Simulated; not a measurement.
# C2H4O2Si: a spread of methods and bases, part 2 of 2

Gaussian basis; the settings change from run to run. Earlier steps stand in the parts before.

### 7 r2SCAN0/def2-SVPD

File in.yaml:

```yaml
crystal:
  periodic: [false, false, false]
  atoms:
    - {symbol: O, position_ang: [-1.277876, -0.164525, -1.805700]}
    - {symbol: C, position_ang: [-0.600494, -0.089188, -0.830859]}
    - {symbol: C, position_ang: [0.745065, 0.627462, -0.608886]}
    - {symbol: O, position_ang: [0.956018, 0.293170, 0.767557]}
    - {symbol: Si, position_ang: [-0.427708, -0.606419, 1.037668]}
    - {symbol: H, position_ang: [1.539949, 0.228949, -1.248853]}
    - {symbol: H, position_ang: [0.669176, 1.710518, -0.755543]}
    - {symbol: H, position_ang: [-0.168960, -2.028865, 1.381449]}
    - {symbol: H, position_ang: [-1.346771, -0.017502, 2.046167]}
basis:
  gaussian: {orbitals: def2-SVPD}
hamiltonian: {xc: {name: r2SCAN0}}
output: {forces: true}
```

The run is started by

```
> dft run in.yaml --threads 2 --pin off --events-out ev --progress --plain --max-ram 4352MiB
```

Log, shortened:

```text
Functional definition: r2SCAN0
  name "r2SCAN0"
  cite "Bursch, Neugebauer, Ehlert & Grimme, J. Chem. Phys. 156, 134105 (2022) doi:10.1063/5.0086040"
  cite "Furness, Kaplan, Ning, Perdew & Sun, J. Phys. Chem. Lett. 11, 8208 (2020) doi:10.1021/acs.jpclett.0c02405"
  cite "Furness, Kaplan, Ning, Perdew & Sun, J. Phys. Chem. Lett. 11, 9248 (2020) doi:10.1021/acs.jpclett.0c03077"
  parent r2scan
[...]
1209 factors; their error is unknown
[...]
mean field -14098.33475945 eV, -518.1042462153 hartree, gradient 3.5e-5 eV, S^2 0.000000; 0 other end points of the search recorded, 0 dependent functions left out
[...]
reference -14098.33477160 eV, -518.1042466616 hartree; 23, 23 occupied and 119, 119 virtual orbitals, 1209 factors
Total energy: -14098.33477160 eV, -518.1042466616 hartree
Atom 0 at    -1.277876    -0.164525    -1.805700 Å, force     0.057245     0.014446     0.057780 eV/Å
Atom 1 at    -0.600494    -0.089188    -0.830859 Å, force     0.015652     0.027006    -0.047358 eV/Å
Atom 2 at     0.745065     0.627462    -0.608886 Å, force    -0.019165    -0.051560     0.116430 eV/Å
Atom 3 at     0.956018     0.293170     0.767557 Å, force     0.395884     0.329247    -0.289331 eV/Å
Atom 4 at    -0.427708    -0.606419     1.037668 Å, force    -0.532499    -0.412854     0.300234 eV/Å
Atom 5 at     1.539949     0.228949    -1.248853 Å, force     0.070687    -0.027956    -0.058023 eV/Å
Atom 6 at     0.669176     1.710518    -0.755543 Å, force    -0.001151     0.093514    -0.017966 eV/Å
Atom 7 at    -0.168960    -2.028865     1.381449 Å, force     0.004578     0.017876    -0.029445 eV/Å
Atom 8 at    -1.346771    -0.017502     2.046167 Å, force     0.008769     0.010282    -0.032321 eV/Å
Dipole moment:     0.102042    -0.014967     0.228804 e Å
```

It took 6 s on 2 threads of Arm Neoverse V2, shared host; peak memory 0.33 GiB.

Largest force 0.738 eV/Å, dipole 1.21 D.

### 8 BHLYP/aug-cc-pVDZ

Options: atoms shaken by 0.08 Å.

File in.yaml:

```yaml
crystal:
  periodic: [false, false, false]
  atoms:
    - {symbol: O, position_ang: [-1.270286, -0.268465, -1.901700]}
    - {symbol: C, position_ang: [-0.487959, 0.046690, -0.931867]}
    - {symbol: C, position_ang: [0.799618, 0.620858, -0.673415]}
    - {symbol: O, position_ang: [0.846570, 0.298312, 0.868616]}
    - {symbol: Si, position_ang: [-0.483800, -0.646421, 1.127847]}
    - {symbol: H, position_ang: [1.361223, 0.247554, -1.301673]}
    - {symbol: H, position_ang: [0.605406, 1.666485, -0.720916]}
    - {symbol: H, position_ang: [-0.289271, -1.976653, 1.543307]}
    - {symbol: H, position_ang: [-1.372362, 0.096033, 2.025050]}
basis:
  gaussian: {orbitals: aug-cc-pVDZ}
hamiltonian: {xc: {name: BHLYP}}
```

The command is unchanged.

Log:

```text
Functional definition: BHLYP
  name "BHLYP"
  cite "Becke, J. Chem. Phys. 98, 1372 (1993) doi:10.1063/1.464304"
  cite "Becke, Phys. Rev. A 38, 3098 (1988) doi:10.1103/PhysRevA.38.3098"
  cite "Lee, Yang & Parr, Phys. Rev. B 37, 785 (1988) doi:10.1103/PhysRevB.37.785"
  parameter a = 0.5
  exchange = (1 - a)*b88_x + a*exact_x
  correlation = lyp_c
1543 factors; their error is unknown
mean field evaluation 1: about -14099.3752 eV, gradient 5.2e1 eV
mean field evaluation 2: about -14095.8455 eV, gradient 6.9e1 eV
mean field evaluation 4: about -14104.6985 eV, gradient 4.6e0 eV
mean field evaluation 8: about -14104.7434 eV, gradient 1.3e-1 eV
mean field evaluation 16: about -14104.9172 eV, gradient 1.5e-4 eV
mean field -14104.91720531 eV, -518.3461466390 hartree, gradient 5.6e-5 eV, S^2 0.000000; 0 other end points of the search recorded, 0 dependent functions left out
reference -14104.91743656 eV, -518.3461551372 hartree; 23, 23 occupied and 132, 132 virtual orbitals, 1543 factors
Total energy: -14104.91743656 eV, -518.3461551372 hartree
```

Wall time 4.1 s (2 threads of Arm Neoverse V2, shared host); peak memory 0.29 GiB.

### 9 SVWN5/aug-pcseg-2

This run has charge +1, multiplicity 2.

File in.yaml:

```yaml
crystal:
  periodic: [false, false, false]
  atoms:
    - {symbol: O, position_ang: [-1.277876, -0.164525, -1.805700]}
    - {symbol: C, position_ang: [-0.600494, -0.089188, -0.830859]}
    - {symbol: C, position_ang: [0.745065, 0.627462, -0.608886]}
    - {symbol: O, position_ang: [0.956018, 0.293170, 0.767557]}
    - {symbol: Si, position_ang: [-0.427708, -0.606419, 1.037668]}
    - {symbol: H, position_ang: [1.539949, 0.228949, -1.248853]}
    - {symbol: H, position_ang: [0.669176, 1.710518, -0.755543]}
    - {symbol: H, position_ang: [-0.168960, -2.028865, 1.381449]}
    - {symbol: H, position_ang: [-1.346771, -0.017502, 2.046167]}
basis:
  gaussian: {orbitals: aug-pcseg-2}
total_charge: 1
magnetization: {spin_polarized: true, initial_magnetization: 1}
hamiltonian: {xc: {name: SVWN5}}
output: {forces: true}
```

Launched as before.

Log, shortened:

```text
Functional definition: SVWN5
  name "SVWN5"
  cite "Dirac, Proc. Camb. Phil. Soc. 26, 376 (1930) doi:10.1017/S0305004100016108"
  cite "Slater, Phys. Rev. 81, 385 (1951) doi:10.1103/PhysRev.81.385"
  cite "Vosko, Wilk & Nusair, Can. J. Phys. 58, 1200 (1980) doi:10.1139/p80-159"
[...]
1372 factors; their error is unknown
[...]
mean field -14024.13298981 eV, -515.3773814769 hartree, gradient 8.4e-6 eV, S^2 0.751730; 5 other end points of the search recorded, 0 dependent functions left out
[...]
reference -14024.13304230 eV, -515.3773834056 hartree; 23, 22 occupied and 303, 304 virtual orbitals, 1372 factors
Total energy: -14024.13304230 eV, -515.3773834056 hartree
Atom 0 at    -1.277876    -0.164525    -1.805700 Å, force     0.908848    -0.024786     1.686843 eV/Å
Atom 1 at    -0.600494    -0.089188    -0.830859 Å, force    -1.442631     0.237905    -3.268418 eV/Å
Atom 2 at     0.745065     0.627462    -0.608886 Å, force     0.342481    -0.513399     2.147929 eV/Å
Atom 3 at     0.956018     0.293170     0.767557 Å, force    -0.236499     0.084939    -0.670186 eV/Å
Atom 4 at    -0.427708    -0.606419     1.037668 Å, force     1.200201     0.179093     1.584551 eV/Å
Atom 5 at     1.539949     0.228949    -1.248853 Å, force     0.069942    -0.437308    -0.445853 eV/Å
Atom 6 at     0.669176     1.710518    -0.755543 Å, force    -0.436084     0.423030    -0.159894 eV/Å
Atom 7 at    -0.168960    -2.028865     1.381449 Å, force    -0.020109    -0.286963    -0.540582 eV/Å
Atom 8 at    -1.346771    -0.017502     2.046167 Å, force    -0.386149     0.337490    -0.334390 eV/Å
Dipole moment:    -0.121077    -0.059526    -0.031506 e Å
```

Run time: 24 s. Hardware: 2 threads of Arm Neoverse V2, shared host; peak memory 1.4 GiB.

Largest force 3.581 eV/Å, ⟨S²⟩ 0.752.

### 10 r2SCANh/def2-SVP

Set apart from the defaults: atoms shaken by 0.08 Å, density fitting with cc-pVTZ-jkfit, D4 dispersion, the search for lower states set to full.

File in.yaml:

```yaml
crystal:
  periodic: [false, false, false]
  atoms:
    - {symbol: O, position_ang: [-1.277478, -0.254432, -1.797286]}
    - {symbol: C, position_ang: [-0.716092, -0.075487, -0.875496]}
    - {symbol: C, position_ang: [0.920486, 0.591575, -0.631435]}
    - {symbol: O, position_ang: [1.008495, 0.212531, 0.930729]}
    - {symbol: Si, position_ang: [-0.383546, -0.567486, 1.176310]}
    - {symbol: H, position_ang: [1.466454, 0.257248, -1.189887]}
    - {symbol: H, position_ang: [0.728176, 1.670771, -0.780040]}
    - {symbol: H, position_ang: [-0.094117, -1.978713, 1.230746]}
    - {symbol: H, position_ang: [-1.324818, 0.029899, 2.035795]}
basis:
  gaussian: {orbitals: def2-SVP, fitting: {mean_field: cc-pVTZ-jkfit}}
hamiltonian: {xc: {name: r2SCANh}, dispersion: d4}
scf: {lower_state_search: full}
output: {forces: true}
```

Launched as before.

Log, shortened:

```text
Functional definition: r2SCANh
  name "r2SCANh"
  cite "Bursch, Neugebauer, Ehlert & Grimme, J. Chem. Phys. 156, 134105 (2022) doi:10.1063/5.0086040"
  cite "Furness, Kaplan, Ning, Perdew & Sun, J. Phys. Chem. Lett. 11, 8208 (2020) doi:10.1021/acs.jpclett.0c02405"
  cite "Furness, Kaplan, Ning, Perdew & Sun, J. Phys. Chem. Lett. 11, 9248 (2020) doi:10.1021/acs.jpclett.0c03077"
  parent r2scan
[...]
557 factors; integrals over basis functions are off by at most 1.5e-1 eV
[...]
mean field -14094.87306054 eV, -517.9770311268 hartree, gradient 1.9e-5 eV, S^2 0.000000; 0 other end points of the search recorded, 0 dependent functions left out
[...]
reference -14094.87306833 eV, -517.9770314129 hartree; 23, 23 occupied and 71, 71 virtual orbitals, 557 factors
Total energy: -14094.91960001 eV, -517.9787414209 hartree
Atom 0 at    -1.277478    -0.254432    -1.797286 Å, force    -5.559847    -1.328389    -9.273583 eV/Å
Atom 1 at    -0.716092    -0.075487    -0.875496 Å, force     7.748404     1.009701    11.386312 eV/Å
Atom 2 at     0.920486     0.591575    -0.631435 Å, force   -14.704058     7.105763    13.442966 eV/Å
Atom 3 at     1.008495     0.212531     0.930729 Å, force     1.558244     1.901555    -4.068291 eV/Å
Atom 4 at    -0.383546    -0.567486     1.176310 Å, force    -0.995256    -0.325132    -2.830749 eV/Å
Atom 5 at     1.466454     0.257248    -1.189887 Å, force    12.514966    -7.610240   -11.138512 eV/Å
Atom 6 at     0.728176     1.670771    -0.780040 Å, force     0.631734    -0.184794     0.537779 eV/Å
Atom 7 at    -0.094117    -1.978713     1.230746 Å, force    -0.247303    -1.017729     0.507799 eV/Å
Atom 8 at    -1.324818     0.029899     2.035795 Å, force    -0.946884     0.449265     1.436279 eV/Å
Dipole moment:    -0.038684     0.027026     0.056348 e Å
```

Run time: 3 s. Hardware: 2 threads of Arm Neoverse V2, shared host.

Largest force 21.152 eV/Å, dipole 0.35 D.

### 11 The runs in one table

```
            level  charge  multiplicity  geometry  functions  energy (eV)     time
  r2SCAN50/STO-3G       0             3   relaxed         33   -13929.234    2.5 s
    PBE/6-31++G**       0             1    shaken        123   -14095.405    6.5 s
    wPBEh/pcseg-2       0             1   relaxed        210   -14103.952    6.5 s
     HF/def2-TZVP       0             1   relaxed        185   -14063.291      3 s
  wB97/def2-TZVPD      -1             2   relaxed        233   -14111.377  1.7 min
r2SCAN0/def2-SVPD       0             1   relaxed        142   -14098.335      6 s
BHLYP/aug-cc-pVDZ       0             1    shaken        155   -14104.917    4.1 s
SVWN5/aug-pcseg-2       1             2   relaxed        326   -14024.133     24 s
 r2SCANh/def2-SVP       0             1    shaken         94   -14094.920      3 s
```

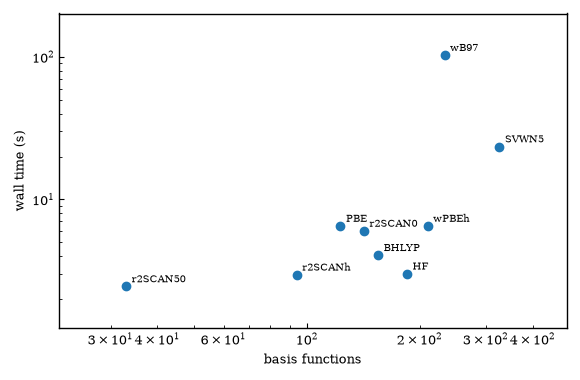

Wall time against the number of basis functions (shared host).

### 12 Outcome

This closing draws on all 2 parts.

```
                                         quantity                     value
                                             runs                         9
                                         quickest    r2SCAN50/STO-3G, 2.5 s
                                          slowest  wB97/def2-TZVPD, 1.7 min
spread of total energies, same state and geometry                   40.7 eV
                  dipole, same state and geometry            1.08 to 1.54 D
```

In words: Run time spans a factor of 42, from r2SCAN50/STO-3G to wB97/def2-TZVPD. The jobs differ in tasks and options as well as level. Total energies at one charge and spin differ by 41 eV between levels, so only differences within one level mean anything. At the PBE0-D4/def2-TZVP geometry and in the same state, runs without warnings or point charges leave forces up to 1.65 eV/Å (HF/def2-TZVP), against 21.2 eV/Å where the atoms were moved. At that geometry and state the dipole changes by 42 % between the lowest and highest value.
